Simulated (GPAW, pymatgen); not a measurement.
# Lattice constants of Cu: measured and computed

Copper (Cu), cubic, space group Fm3̄m (No. 225); a = 3.613 Å, as measured (doi:10.1007/BF01174717). The cell and the atoms were relaxed at zero pressure with three functionals in GPAW.

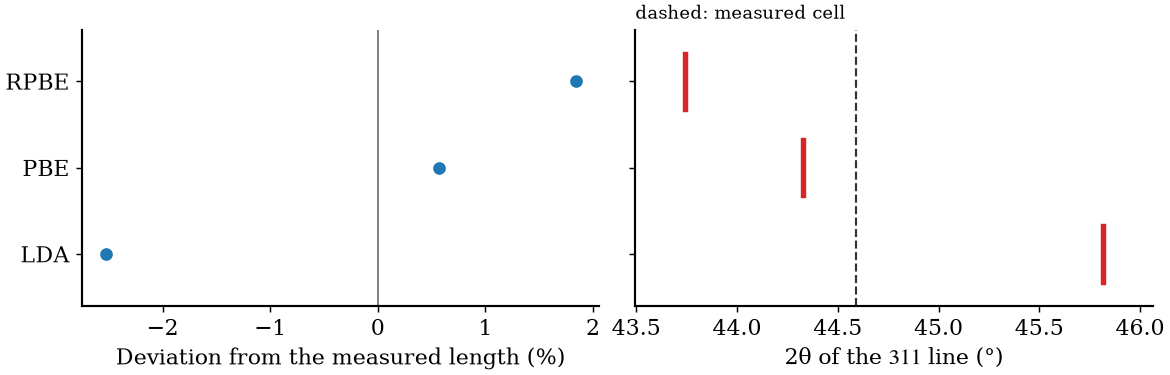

PBE comes closest to the measured volume (+1.7 %); LDA gives the smallest cell (−7.4 %) and RPBE the largest (+5.6 %). In a powder pattern that matters: with X-rays of 0.8266 Å the (311) line stands at 44.59° for the measured cell and between 43.74° and 45.81° for the computed ones, a smaller cell giving the larger angle. The computed cells leave out thermal expansion and zero-point motion, which usually make a real cell slightly larger; it was measured at 293 K.

| functional | a (Å) | volume (%) |
| --- | --- | --- |
| measured | 3.613 |  |
| LDA | 3.522 | −7.4 |
| PBE | 3.634 | +1.7 |
| RPBE | 3.680 | +5.6 |

Wall times of the underlying runs (Cu), on shared hosts:

| program | run | level | atoms | k-mesh | cutoff | hardware | wall time |
| --- | --- | --- | --- | --- | --- | --- | --- |
| pymatgen | X-ray powder pattern | – | – | – | – | 3 threads of Intel Xeon at 2.80GHz (Skylake/Cascade Lake) | 4.6 s |
| GPAW | relaxation | LDA | 1 | 16×16×16 | 700 eV | 4 MPI ranks of Arm Neoverse N1 | 26 s |
| GPAW | relaxation | PBE | 1 | 16×16×16 | 700 eV | 4 MPI ranks of Arm Neoverse N1 | 21 s |
| GPAW | relaxation | RPBE | 1 | 16×16×16 | 700 eV | 4 MPI ranks of Arm Neoverse N1 | 26 s |
